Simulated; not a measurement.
# The complex V_C-V_C in C (Fd-3m) at charge −2, part 2 of 2

Wanted: the geometry of V_C-V_C at charge −2 in C (Fd-3m), and the states that it brings. We take a cell of 128 host atoms with 2 C taken out.

Plane-wave PAW DFT, PBEsol; relaxation and single points of a defect supercell at fixed charge in a uniform background.

So far: Starting point; Relaxation, PBEsol.

## 3. Single point

Level of this step: plane-wave PAW DFT, PBEsol; single point of a charged defect supercell on the structure relaxed with PBEsol; PAW set soft_1.

Defect states can disperse in a cell of this size, so the energy is taken again at a 2×2×2 shifted mesh, on the relaxed structure. This run also reports how far each state near the gap is spread, and the spin density at the nuclei.

The sampling is now a 2×2×2 shifted mesh.

File qm2_M2.point/input.yaml:

```yaml
crystal:
  checkpoint: "../qm2_M2.relax.run"
  host: checkpoint
total_charge: -2
basis:
  ecutwfc: 420
  xc_grid: 2
hamiltonian:
  xc: pbesol
  pseudopotentials: { kind: paw, paw: { folder: soft_1 }, xc_functional: pbe }
kpoints:
  mp_grid: { grid: [2, 2, 2], shift: [0.5, 0.5, 0.5] }
magnetization:
  spin_polarized: true
  initial_magnetization: 2
  spin_locking: { lock_magnetization: hard }
scf:
  occupations: { method: fermi_dirac, width: 0.01 }
  max_iter: 60
output:
  forces: true
  eigenvalues: true
  charged_corrections:
    epsilon: 5.87
    static_epsilon: 5.87
    defect_position: [0.40625, 0.53125, 0.53125]
  eigenstates: { localisation: true }
  populations: true
  efg: {}
  band_densities: [{ bands: [v1, v1] }, { bands: [c1, c1] }]
  write_density: true
  write_potential: true
  volumetric_format: npy
  elf: true
checkpoint:
  read: "../qm2_M2.relax.run"
  write: "../qm2_M2.point.run"
  compress: false
  write_wavefunctions: false
  write_every: 100000
```

On the command line:

```bash
> dft run input.yaml --threads 4 --pin off --max-ram 15073MiB --backend cpu --events-out ev --progress --plain --runs-dir out
```

Numbers of over 12 decimals in the logs are rounded to 6 here.

Output:

```text
[...]
Warning: at least one further symmetry operation maps every atom of the structure, as the run holds it, onto an atom to within 2.90e-5 (fractional), and is not used: no operation is sought that the atoms, as the run holds them, miss by more than 2.00e-5, [...]
crystal.checkpoint: the structure is that of <dir>, a `relax` run, at its step 7: its result, under pbesol at a charge of -2 e; 126 atoms read, 0 with a starting moment; crystal.structure_sha256 for this input is
[...]
Crystal: 126 atoms, lattice volume = 718.100 Å³
Basis set: ecut = 420 eV, 14163 PW (Γ), exchange–correlation on 144×144×144 points (8 copies of the dense FFT grid, shifted against one another)
Bands: 380, of which v1, the nominal top of the filled ones, is band 253 counted from 1 (252 counted from 0)
Symmetry: 1 space group operations
[...]
k-points: 4 of 8 (time reversal used)
[...]
Stability of the state it starts from, as read at its close in the collinear treatment: not read negative (Ritz values of 1 − χ₀K, real part plus size of imaginary part, from 0.036 to 0.080, by its mixing steps under no symmetry); [...]
Starting moments: Σ|m| = 2 μB on 126 of 126 sites; this step starts from the density that it was given
[...]
iter 1 solved again at ethr=1.21e-5 eV; its pass at ethr=3.10e-3 eV (dr2=6.12e-2 eV) is discarded
SCF iter   1: F=—  HF=-31041.013160 eV  |F-HF|=—  |Δ(HF+E_count)|=         —  Δρ=2.85e-3 (↑1.37e-3 ↓2.85e-3)  dr2=5.92e-2  dr2_m=1.77e-2  M=2.000 μB ∫|m|=2.172 μB  β_m=0.30  ethr=1.21e-5  ⟨swp⟩=11.2  Hψ=21910  notcnv=0  defer=6
[...]
spin=Collinear: Kerker preconditioning applied to the charge; magnetization (m = ρ↑ − ρ↓) channel mixes plain (no charge-response kernel on spin).
SCF iter   2: F=—  HF=-31041.016321 eV  |F-HF|=—  |Δ(HF+E_count)|=   3.16e-3  Δρ=2.16e-3 (↑1.19e-3 ↓2.16e-3)  dr2=3.01e-2  dr2_m=1.24e-2  M=2.000 μB ∫|m|=2.168 μB  β_m=0.65  ethr=1.17e-5  ⟨swp⟩=2.1  Hψ=3735  notcnv=0  defer=14
[...]
SCF iter  31: F=-31041.038207 eV  HF=-31041.038207 eV  |F-HF|=9.04e-9  |Δ(HF+E_count)|=   3.88e-8  Δρ=1.02e-6 (↑1.00e-6 ↓1.02e-6)  dr2=1.54e-8  dr2_m=4.69e-9  M=2.000 μB ∫|m|=2.176 μB  ethr=7.65e-12  ⟨swp⟩=6.0  Hψ=15977  notcnv=0
[...]
iteration 31: the SCF's residuals had fallen too slowly under its mixing. It goes on by minimising its free energy, and can end on another state than longer mixing would; [...]
SCF iter  32: F=-31041.038207 eV  HF=-31041.038207 eV  |F-HF|=1.46e-9  |Δ(HF+E_count)|=   9.08e-9  Δρ=3.65e-7 (↑3.65e-7 ↓3.21e-7)  dr2=2.09e-9  dr2_m=4.38e-10  M=2.000 μB ∫|m|=2.176 μB  ethr=3.05e-12  ⟨swp⟩=5.4  Hψ=19900  notcnv=0
SCF iter  33: F=-31041.038207 eV  HF=-31041.038207 eV  |F-HF|=1.46e-9  |Δ(HF+E_count)|=    0.00e0  Δρ=3.65e-7 (↑3.65e-7 ↓3.21e-7)  dr2=2.09e-9  dr2_m=4.38e-10  M=2.000 μB ∫|m|=2.176 μB  ethr=1.00e-12  ⟨swp⟩=5.0  Hψ=16028  notcnv=0
SCF 1 converged in 33 iterations: F = -31041.038207 eV  dr2 = 2.09e-9
[...]
at 11 of the mixer's solves, the last at iteration 21, it left a direction of its history that read negative out of its fit and stepped the other way along it
SCF converged after 33 iterations
Stability not told: the SCF's own minimisation came to no verdict on its close, and a probe of this close did not settle it; the lowest value that the minimisation read is 2.0e-1 (residual 6.7e-2): no lower mode is shown, and none is ruled out
Magnetization: 2.0000 μB (254.0000 up, 252.0000 down)
Absolute magnetization: 2.1780 μB (∫|ρ↑−ρ↓|, with the PAW one-centre terms)
[...]
Per-site moments (μB) at R_I (Å): [(0.000427009, 0.634949), (-4.6928359717106974e-5, 0.634883), (0.00110632, 0.634653), [... 123 left out ...]
Free energy (F): -31041.038207 eV
[...]
Internal energy: -31041.036673 eV  (E = F + TS)
E sigma→0 (E₀):  -31041.037440 eV
Entropy (-TS):   -0.001533 eV (-0.012 meV/atom)
Fermi energy:    15.438026 (↑ 15.436893, ↓ 15.438026) eV
[...]
--- Forces (eV/Å), atoms counted from 1 ---
  atom   1  C      0.02440484     0.03408566     0.03595100
  atom   2  C     -0.02240585    -0.02809718    -0.03085941
  [... 50 atoms left out ...]
  atom  53  C      0.24928507     0.25912482     0.24457275
  atom  54  C     -0.05739046     0.00400648     0.13845772
  atom  55  C     -0.02857303    -0.01120783     0.02461044
  [... 4 atoms left out ...]
  atom  60  C     -0.03909969     0.13938611     0.01487794
  atom  61  C     -0.03069646     0.02014053    -0.01480829
  [... 14 atoms left out ...]
  atom  76  C      0.06931741    -0.00636956     0.04203054
  atom  77  C     -0.03280087    -0.17129745    -0.01720192
  [... 4 atoms left out ...]
  atom  82  C      0.06659126     0.03498209    -0.00727126
  atom  83  C     -0.01762674    -0.00391094    -0.17075230
  atom  84  C     -0.13080202    -0.18487244    -0.17672825
  [... 42 atoms left out ...]
  max |Σ_I F_I| component: 1.12e-5 eV/Å
--- PAW observables at the nuclei: V_zz in 10²¹ V/m², potentials from the cell's mean, atoms counted from 1 ---
  [... 104 lines on atoms farther from the defect left out ...]
  atom  53  C  V_zz =    -1.737383   η = 0.0091   by run symmetry: allowed
            electrostatic potential = -420.507199 V   contact ρ = 860.474450 e/Å³   contact ρ_s (e/Å³): all electrons +1.081394, valence +1.405040
  atom  54  C  V_zz =    -1.633509   η = 0.0185   by run symmetry: allowed
[...]
atom  55  C  V_zz =    -0.774249   η = 0.7708   by run symmetry: allowed
[...]
atom  60  C  V_zz =    -1.630903   η = 0.0201   by run symmetry: allowed
[...]
atom  61  C  V_zz =    -0.772527   η = 0.7765   by run symmetry: allowed
[...]
atom  76  C  V_zz =    -0.770321   η = 0.8103   by run symmetry: allowed
[...]
atom  77  C  V_zz =    -1.472467   η = 0.0157   by run symmetry: allowed
[...]
atom  82  C  V_zz =    -0.773599   η = 0.8039   by run symmetry: allowed
[...]
atom  83  C  V_zz =    -1.481291   η = 0.0159   by run symmetry: allowed
[...]
atom  84  C  V_zz =    -1.625395   η = 0.0085   by run symmetry: allowed
[...]
--- Charged-cell corrections in eV (Makov–Payne, q = -2.000 e, ε = 5.870) ---
[...]
E_corr1          = +1.582420  (monopole, q²α_M/2εL)
[...]
--- Band table (eV; the first three rows and the last of 8) ---
[...]
[... further k-points left out ...]
--- Löwdin populations: 126 sites ---
  site symbol       q [e]    m [muB]
     0      C      3.9973     0.0007
     1      C      3.9973    -0.0001
  [... 50 atoms left out ...]
    52      C      4.1188     0.4541
    53      C      4.1330     0.3336
    54      C      3.9823    -0.0020
  [... 4 atoms left out ...]
    59      C      4.1330     0.3329
    60      C      3.9823    -0.0019
  [... 14 atoms left out ...]
    75      C      3.9816     0.0076
    76      C      4.1342     0.0513
  [... 4 atoms left out ...]
    81      C      3.9815     0.0075
    82      C      4.1343     0.0519
    83      C      4.1118     0.4454
  [... 42 atoms left out ...]
  spilling = 0.003570 (of n_electrons = 506.000000)
--- Band densities, each state counted as filled ---
  window                                       electrons  max residual (eV)  cut levels
  bands: [v1, v1]                    1.000000 + 1.000000             4.5e-5           0
  bands: [c1, c1]                    1.000000 + 1.000000             4.5e-5           0
```

Run time: 33 min. Hardware: 4 threads of Arm Neoverse V2, shared host; peak memory 7.6 GiB.

Under PBEsol at a 2×2×2 shifted mesh the largest force component on this structure is 0.26 eV/Å, so it isn't at rest in these settings.

From eigenstates.tsv, first k-point; energies on the run's zero. The participation number counts the atoms that a state is spread over, of 126; bands count from 0.

| spin | band | energy (eV) | occupation | participation | largest share on | share |
| --- | --- | --- | --- | --- | --- | --- |
| down | 247 | 12.272 | 1.00 | 36.9 | C77 | 0.08 |
| down | 248 | 12.679 | 1.00 | 117.8 | C44 | 0.01 |
| down | 249 | 12.981 | 1.00 | 73.1 | C77 | 0.05 |
| down | 250 | 13.170 | 1.00 | 14.3 | C60 | 0.14 |
| down | 251 | 15.250 | 1.00 | 9.9 | C83 | 0.20 |
| down | 252 | 15.413 | 0.92 | 9.5 | C84 | 0.25 |
| down | 253 | 16.136 | 0.00 | 9.7 | C53 | 0.24 |
| down | 254 | 16.272 | 0.00 | 9.1 | C60 | 0.21 |
| down | 255 | 17.746 | 0.00 | 115.4 | C124 | 0.01 |
| down | 256 | 17.760 | 0.00 | 110.3 | C117 | 0.01 |
| down | 257 | 17.771 | 0.00 | 115.3 | C94 | 0.01 |
| up | 248 | 12.648 | 1.00 | 116.6 | C54 | 0.01 |
| up | 249 | 12.717 | 1.00 | 18.9 | C77 | 0.10 |
| up | 250 | 12.900 | 1.00 | 110.2 | C84 | 0.03 |
| up | 251 | 14.666 | 1.00 | 10.9 | C53 | 0.22 |
| up | 252 | 14.872 | 1.00 | 10.1 | C60 | 0.19 |
| up | 253 | 15.349 | 1.00 | 10.3 | C84 | 0.21 |
| up | 254 | 15.841 | 0.00 | 9.3 | C77 | 0.20 |
| up | 255 | 17.733 | 0.00 | 116.3 | C125 | 0.01 |
| up | 256 | 17.748 | 0.00 | 110.7 | C14 | 0.01 |
| up | 257 | 17.759 | 0.00 | 114.9 | C43 | 0.01 |
| up | 258 | 17.777 | 0.00 | 113.6 | C33 | 0.01 |

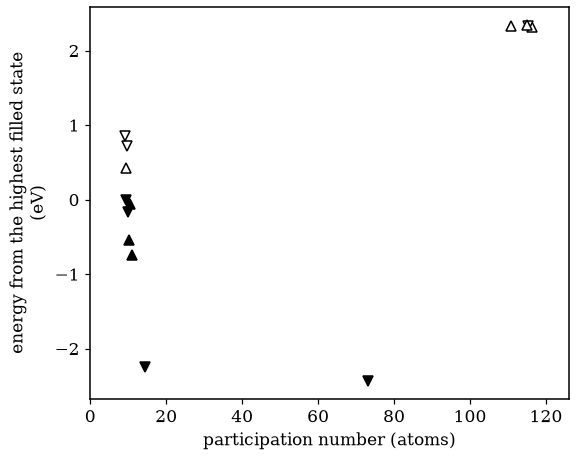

States next to the filling edge at the first k-point: energy against spread. Filled marks are occupied, open marks empty; triangles up and down are the spins.

Under PBEsol at the first k-point of a 2×2×2 shifted mesh, the highest filled state is spin down, spread over 9 of 126 atoms, and the lowest empty one, 0.43 eV above it, is spin up, spread over 9 of 126 atoms.

Valence electrons by atom (Löwdin), nearest atoms first, with the excess over far atoms of the same element, which can also hold differences between inequivalent host sites (the log counts sites from 0):

```
atom  distance from the centre (Å)  electrons  excess
 C54                          1.99      4.133   0.135
 C60                          1.99      4.133   0.135
 C77                          2.00      4.134   0.136
 C83                          2.00      4.134   0.136
 C53                          2.03      4.119   0.121
 C84                          2.03      4.112   0.114
 C55                          2.60      3.982  -0.016
 C61                          2.60      3.982  -0.016
```

The largest moments in the atoms' spheres: C53 0.20, C84 0.20, C54 0.15, C60 0.15, C83 0.03, C77 0.02 μB.

Isotropic hyperfine couplings from the contact spin densities (Fermi contact term with core polarisation, no dipolar part), the largest:

```
atom  isotope  distance from the centre (Å)  contact spin density (e/Å³)  A (MHz)
 C53      13C                          2.03                         1.08     90.1
 C84      13C                          2.03                         1.03     85.4
 C60      13C                          1.99                        0.927     77.2
 C54      13C                          1.99                        0.923     76.9
 C83      13C                          2.00                        0.174     14.5
 C77      13C                          2.00                        0.174     14.5
 C21      13C                          4.42                        0.142     11.8
 C45      13C                          4.05                        0.141     11.8
 C51      13C                          4.05                        0.141     11.7
C116      13C                          4.43                        0.137     11.4
```

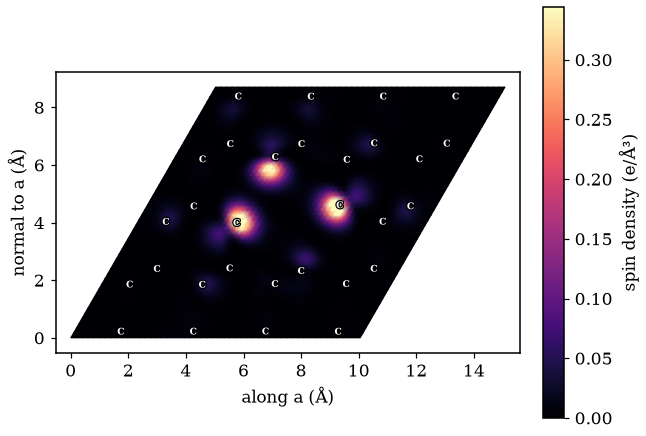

Spin density in the ac plane at fractional y = 0.531, through the centre, with atoms of C within 0.45 Å of it.

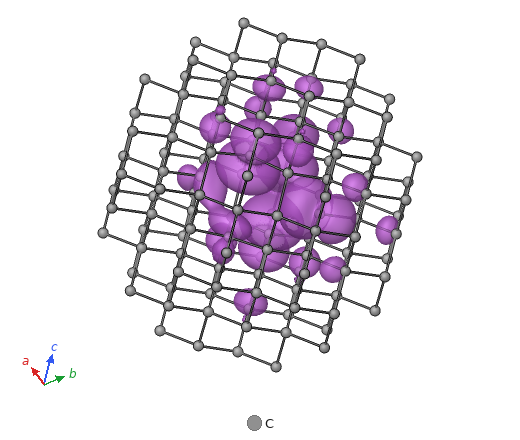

Surface of spin density = 0.014 e/Å³, which holds about 70 % of the integral of its size. Atoms within 5.5 Å of the centre are drawn.

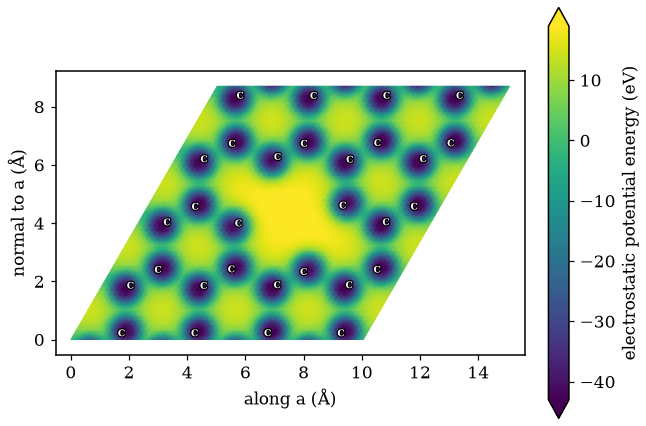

Electrostatic potential energy in the ac plane at fractional y = 0.531, through the centre, with atoms of C within 0.45 Å of it. With pseudopotentials it is smooth inside the atoms' cores, unlike the true potential.

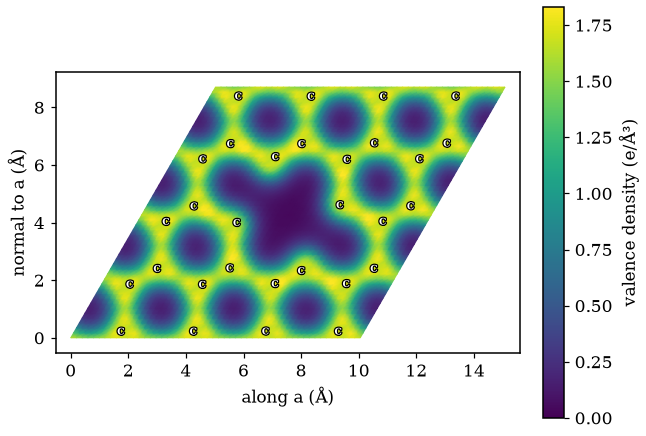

Valence density in the ac plane at fractional y = 0.531, through the centre, with atoms of C within 0.45 Å of it. It is the smooth field of the valence electrons, not physical close to the nuclei.

From the caveats of place-levels on the PBEsol run of this state at a 2×2×2 shifted mesh, each cut to its opening words:

- charge −2 (2 μB): it parts from the run at its places by a charge that spreads by about 1.6 Å along one vector (1.4 Å or more is wide), by its potential at epsilon 5.87, taken [...]
- charge −2 (2 μB): flagged: stability check not made

## 4. Outcome

```
charge                                                                 : −2
total moment                                                           : 2.00 μB, locked in the input
energy over the lowest state of this charge, uncorrected               : 0.12 eV
energy gained in the first finished relaxation of this state as set up : 7.84 eV, from the randomly displaced start
largest displacement from the ideal sites                              : 0.10 Å
atoms nearest to the centre                                            : C 1.99, C 1.99, C 2.00, C 2.00, C 2.03, C 2.03 Å
correction by place-levels, image charge and alignment (PBEsol)        : 2.11 eV
highest filled state at the first k-point                              : spin down, spread over 9 of 126 atoms
lowest empty state at the first k-point                                : 0.43 eV above it, spin up, spread over 9 of 126 atoms
```

At charge −2 the cell relaxes by 7.84 eV from its start (a figure that depends in part on that start) in its first finished relaxation; after the last one (PBEsol) atoms stand up to 0.10 Å from the ideal sites; at the first k-point the highest filled state is spread over 9 of 126 atoms and the lowest empty one lies 0.43 eV above it. place-levels (PBEsol) holds charge −2 at 0 μB (lowest) and 2 μB (0.11 eV over the lowest), and puts (−1/−2) at 2.98 eV above the valence top, with a gap of 4.02 eV. Another run of this charge, with another spin or start, lies 0.12 eV lower under PBEsol at a 2×2×2 shifted mesh, a margin that sampling or further relaxation can turn. The energy fell by 7.839 eV from the randomly displaced start; against the sites as typed, C84 ends farthest off, by 0.10 Å, once the mean shift is taken out. Keep in mind: PBEsol makes the gap too small and tends to spread out bound carriers; force components of up to 0.26 eV/Å remain in a run at the final settings.

[Logs are printed without paths, hosts, clocks, repeated set-up lines and the standing remarks that a program may print on its own settings, such as how far it seeks lower states.]

[Hosts, paths, dates, database ids (printed as entryN), source tags and the programs' standing remarks are cut or masked in the printed files.]

[A defect's name tells the site on which it was built; relaxed atoms can leave that site.]

[For some hosts the program warned that the k-mesh of the response run may be too coarse for force constants and the static dielectric constant; such warnings are not shown here.]
